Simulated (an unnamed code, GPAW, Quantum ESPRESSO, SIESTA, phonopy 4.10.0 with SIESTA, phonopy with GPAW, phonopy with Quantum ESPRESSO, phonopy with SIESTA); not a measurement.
# Nb (Im-3m): bases and programs for finite displacements, part 2 of 2

Aim: the phonons of Nb (Im-3m) from the forces of several programs and bases.

Quantum ESPRESSO 7.5; DFT LDA, plane waves, GBRV ultrasoft pseudopotentials (first level; the others are named where they enter).

So far, highest frequency (cm⁻¹): step 5 (force constants by phonopy, Quantum ESPRESSO LDA (own cell)) 228; step 8 (force constants by phonopy, GPAW LDA (own cell)) 226.

### Step 11. Displaced cells, SIESTA LDA DZP (own cell)

Level of this step: DFT LDA, numerical atomic orbitals (DZP), PseudoDojo norm-conserving pseudopotentials converted to PSML (SIESTA).

forces.py reads:

```python
import os
import numpy as np
from ase.io import read, write
from ase.units import Rydberg
from ase.calculators.siesta import Siesta
from ase.calculators.siesta.parameters import Species
from glob import glob

def calculator(label):
    return Siesta(label='siesta', directory=label, command='mpirun -n 4 siesta < PREFIX.fdf > PREFIX.out', xc='PW92', basis_set='DZP',
                  energy_shift=0.005 * Rydberg, mesh_cutoff=800 * Rydberg, spin='non-polarized', pseudo_path=os.path.abspath('pseudo'), symlink_pseudos=True,
                  species=[Species(symbol=e, basis_set='DZP', pseudopotential=e + '.psml') for e in ['Nb']],
                  fdf_arguments={'kgrid.MonkhorstPack': ['8 0 0 0.0', '0 8 0 0.0', '0 0 8 0.0'], 'SCF.DM.Tolerance': 1e-6, 'MaxSCFIterations': 200, 'SCF.MustConverge': True,
                                 'ElectronicTemperature': '0.1 eV', 'SCF.Mixer.Weight': 0.2, 'SCF.Mixer.History': 8, 'Diag.ParallelOverK': True,
                                 'Grid.CellSampling': ['0.5 0.5 0.0', '0.5 0.0 0.5', '0.0 0.5 0.5']})

forces = []
for name in sorted(glob('POSCAR-*')):
    atoms = read(name, format='vasp')
    atoms.calc = calculator(name.replace('POSCAR', 'disp'))
    forces.append(atoms.get_forces())
    print(name, 'energy', round(atoms.get_potential_energy(), 6), 'eV  largest force', round(float(abs(forces[-1]).max()), 5), 'eV/A', flush=True)
np.save('forces.npy', np.array(forces))
```

POSCAR reads:

```
Nb
 1.0000000000000000
    -1.6263109000000013    1.6263108999999991    1.6263108999999984
     1.6263108999999987   -1.6263109000000011    1.6263108999999980
     1.6263108999999987    1.6263108999999987   -1.6263109000000007
 Nb 
   1
Direct
 -0.0000000000000000  0.0000000000000000  0.0000000000000000
```

displace.py reads:

```python
import phonopy
from phonopy.interface.calculator import read_crystal_structure, write_supercells_with_displacements

cell, info = read_crystal_structure('POSCAR', interface_mode='vasp')
ph = phonopy.Phonopy(cell, supercell_matrix=[2, 2, 2], primitive_matrix='P')
ph.generate_displacements(distance=0.02)
write_supercells_with_displacements('vasp', ph.supercell, ph.supercells_with_displacements)
ph.save('phonopy_disp.yaml')
print(len(ph.supercells_with_displacements), 'displaced supercells of', len(ph.supercell), 'atoms')
```

Run with:

```console
python displace.py
python forces.py
```

The log of the run:

```text
POSCAR-001 energy -13568.523235 eV  largest force 0.12628 eV/A
```

Worked out from the results:

```
net force left over, by displaced cell : 4.20e-4 eV/Å
```

The largest force component is 0.13 eV/Å.

### Step 12. From forces to phonons, SIESTA LDA DZP (own cell)

phonons.py reads:

```python
import numpy as np
import phonopy

ph = phonopy.load('phonopy_disp.yaml', produce_fc=False, is_nac=False)
f = np.load('forces.npy')
ph.forces = f - f.mean(axis=1, keepdims=True)
ph.produce_force_constants()
ph.symmetrize_force_constants()
ph.run_mesh([2, 2, 2], is_gamma_center=True)
for q, w, x in zip(ph.mesh.qpoints, ph.mesh.weights, ph.mesh.frequencies):
    print('q', np.round(q, 4), 'weight', w, 'THz', np.round(x, 3))
ph.run_mesh([15, 15, 15], is_gamma_center=True)
ph.run_thermal_properties(temperatures=[100, 300], cutoff_frequency=0.05)
for t, F, S, C in zip(*ph.thermal_properties.thermal_properties):
    print(f'T {t:.0f} K  F {F:.3f} kJ/mol  S {S:.3f} J/K/mol  Cv {C:.3f} J/K/mol')
```

Run with:

```console
python phonons.py
```

The log of the run:

```text
q [0. 0. 0.] weight 1 THz [-0. -0.  0.]
q [-0.5  0.   0. ] weight 6 THz [4.527 5.295 6.439]
q [-0.5 -0.5  0.5] weight 1 THz [7.077 7.077 7.077]
T 100 K  F 2.888 kJ/mol  S 8.379 J/K/mol  Cv 15.056 J/K/mol
T 300 K  F -1.278 kJ/mol  S 30.704 J/K/mol  Cv 23.468 J/K/mol
```

Worked out from the results:

```
lowest mode on the q mesh (acoustic ones at the zone centre apart) : 151.0 cm⁻¹
```

Frequencies (cm⁻¹) at each irreducible wavevector; negative means imaginary. Frequencies by wavevector:

```csv
q (fractions),star,mode 1,mode 2,mode 3
0 0 0,1,0,0,0
-0.5 0 0,6,151,176.6,214.8
-0.5 -0.5 0.5,1,236.1,236.1,236.1
```

Phonopy, no LO-TO term. Phonon branches along the path, in cm⁻¹:

```csv
point,branch 1,branch 2,branch 3
Γ,0,0,0
H,236,236,236
N,151,177,215
Γ,0,0,0
P,190,190,190
H,236,236,236
jump to P,190,190,190
N,151,177,215
```

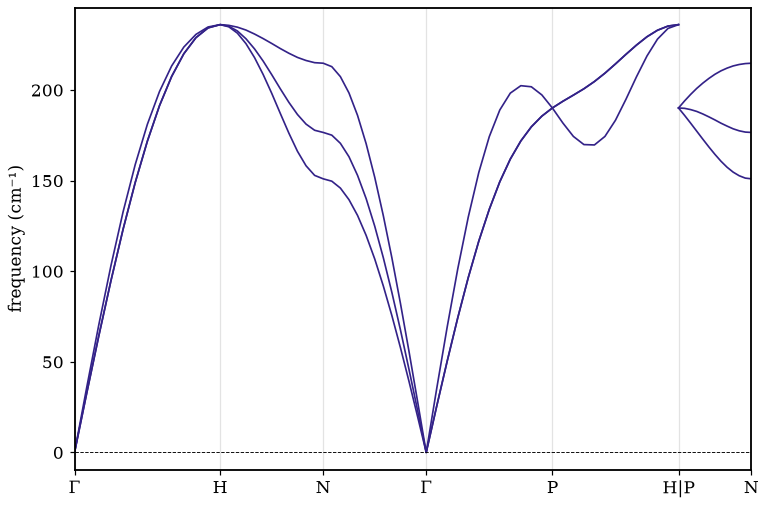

Phonon branches along the path.

The highest mode goes from 228 cm⁻¹ in the first level to 236 cm⁻¹, in a cell 0.4 % larger.

### Step 13. Side by side: Quantum ESPRESSO LDA GBRV ultrasoft 40 (own cell) and SIESTA LDA DZP (own cell)

Modes are paired by rank here, not by symmetry.

Worked out from the results:

| Item | Value |
| --- | --- |
| root-mean-square difference | 9.35 cm⁻¹ |
| largest difference | 17.33 cm⁻¹ |
| root-mean-square difference on the path | 8.5 cm⁻¹ |
| largest difference on the path | 17.4 cm⁻¹ |

Mode numbers are those of the first run; the acoustic modes at Γ are left out. Frequencies side by side, by row:

```csv
q (reciprocal lattice),mode,Quantum ESPRESSO LDA GBRV ultrasoft 40 (own cell) (cm⁻¹),SIESTA LDA DZP (own cell) (cm⁻¹)
-0.5 0 0,1,149.5,151
-0.5 0 0,2,172.1,176.6
-0.5 0 0,3,197.4,214.8
-0.5 -0.5 0.5,1,227.9,236.1
-0.5 -0.5 0.5,2,227.9,236.1
-0.5 -0.5 0.5,3,227.9,236.1
```

Lines: Quantum ESPRESSO LDA GBRV ultrasoft 40 (own cell). The phonon branches at the labelled points (cm⁻¹):

```csv
point,branch 1,branch 2,branch 3
Γ,0,0,0
H,228,228,228
N,150,172,197
Γ,0,0,0
P,180,180,180
H,228,228,228
P,180,180,180
N,150,172,197
```

The same for SIESTA LDA DZP (own cell):

```csv
point,branch 1,branch 2,branch 3
Γ,0,0,0
H,236,236,236
N,151,177,215
Γ,0,0,0
P,190,190,190
H,236,236,236
P,190,190,190
N,151,177,215
```

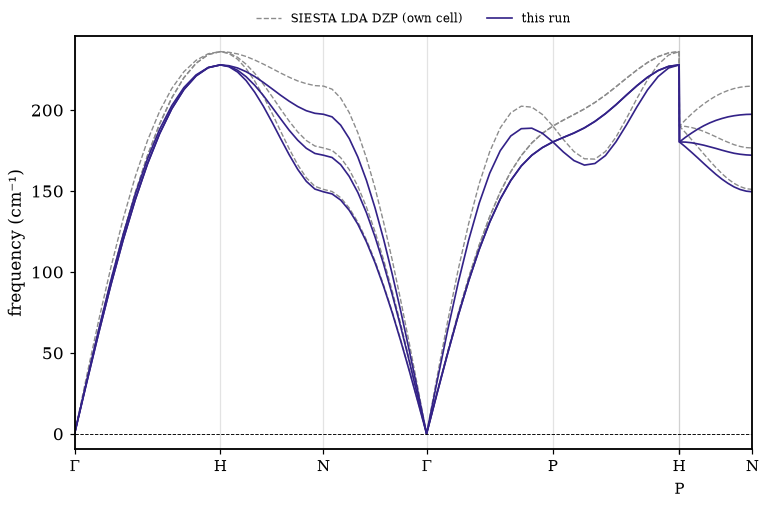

Phonon branches along the path; dashed: SIESTA LDA DZP (own cell).

Differences on the mesh leave out the acoustic modes at Γ and count each listed wavevector once.

The largest difference on the solved modes is 17.3 cm⁻¹, 7.6 % of the first level's highest frequency, between 197 and 215 cm⁻¹ as paired by rank.

### Step 14. The ladder

Results are set side by side.

No LO-TO term in any row. Ladder, by row:

```csv
level,volume (Å³/atom),highest (cm⁻¹),mean of the real modes (cm⁻¹),"deepest imaginary point, path included (cm⁻¹; 0: none)",zero-point energy (eV/cell),supercell
Quantum ESPRESSO LDA GBRV ultrasoft 40 (own cell),17.13,227.9,167.7,0,0.03119,2x2x2
GPAW LDA 600 (own cell),17.05,226,166.5,0,0.03096,2x2x2
SIESTA LDA DZP (own cell),17.21,236.1,175.2,0,0.03258,2x2x2
```

The highest mode spans 226.0 to 236.1 cm⁻¹ over the rows.

### Step 15. Results

| Item | Value |
| --- | --- |
| space group after relaxation | Im-3m |
| lowest mode on the q mesh (acoustic ones at the zone centre apart) (first level) | 149.5 cm⁻¹ |
| highest frequency, Quantum ESPRESSO LDA GBRV ultrasoft 40 (own cell) | 227.9 cm⁻¹ |
| highest frequency, GPAW LDA 600 (own cell) | 226 cm⁻¹ |
| highest frequency, SIESTA LDA DZP (own cell) | 236.1 cm⁻¹ |

What this shows: Each in its own relaxed cell, GPAW LDA 600 misses Quantum ESPRESSO LDA GBRV ultrasoft 40 by 0.75 %, and SIESTA LDA DZP, the farthest, misses it by 4.1 % of its highest frequency (root mean square). With Quantum ESPRESSO LDA, Nb is stable on the wavevectors solved, and its spectrum reaches 228 cm⁻¹. GPAW LDA 600 (own cell) and SIESTA LDA DZP (own cell) stand 4.8 % apart by the same measure. Where modes are paired by rank, a crossing of modes can hide larger changes than these shares show. These are harmonic frequencies at zero temperature: anharmonic shifts and linewidths and thermal expansion are left out. In a metal the frequencies hang on the k mesh and the smearing, most of all near Kohn anomalies. The unnamed code's run uses PAW files made for PBE under another functional. The q mesh stands for a supercell only 5.6 Å across, so branches between the solved wavevectors are rough. The electrons are smeared by 0.1 eV in the forces, which acts like an electron temperature; in a metal or semimetal, modes can move by several per cent with it and with the k mesh.

[Host names and launcher messages were left out of these logs when they were recorded.]

[Logs are printed without paths, hosts, clocks, repeated set-up lines and the standing remarks that a program may print on its own settings, such as how far it seeks lower states.]

[Hosts, paths, dates, database ids (printed as entryN), source tags and the programs' standing remarks are cut or masked in the printed files.]
